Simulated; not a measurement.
# Direct or indirect: WSO sheet (P3m1)

```
W S O
1.0
     3.00542    0.00000    0.00000
     1.50271    2.60277    0.00000
     0.00000    0.00000   29.46999
W S O
1 1 1
Cartesian
  1.5027 0.8676 9.7160
  0.0000 0.0000 8.0809
  0.0000 0.0000 10.8817
```

Method: PBE, independent particles, without spin-orbit coupling, line width 0.2 eV (Gaussian). The band structure gives a fundamental gap of 1.55 eV. The spectrum of vertical transitions near the edge:

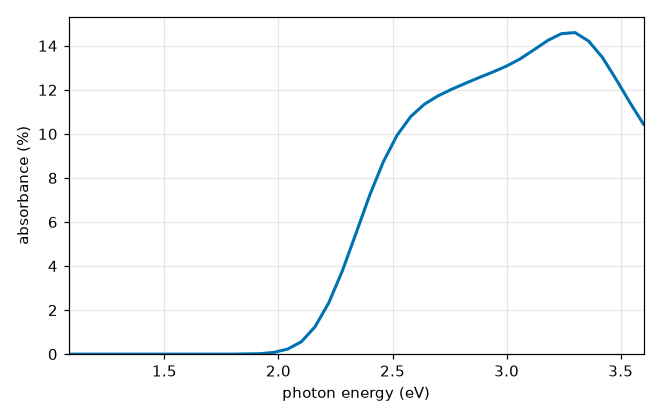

Is the gap direct or indirect, and about where do vertical transitions set in?

Indirect, by the band path, whose least direct gap is 2.33 eV. The curves fit this: they stay near zero above 1.55 eV and rise only from about 2.3 eV, though a forbidden direct transition would look alike. Lines are broadened by 0.2 eV, which spreads the edge, and phonons, which would give weak absorption from the fundamental gap up, are left out.

Note: cells built here by substitution need not match a known phase.

Wall times of the underlying runs (PBE, WSO, 3 atoms, k-mesh 9×9×1, cutoff 420 eV), all on 4 threads of Arm Neoverse V1, shared host:

| run | dense mesh | wall time |
| --- | --- | --- |
| cell relaxation | – | 12 s |
| SCF and bands | – | 5.9 s |
| SCF and optical response | 21×21×1 | 49 s |

[Logs are printed without paths, hosts, clocks, repeated set-up lines and the standing remarks that a program may print on its own settings, such as how far it seeks lower states.]
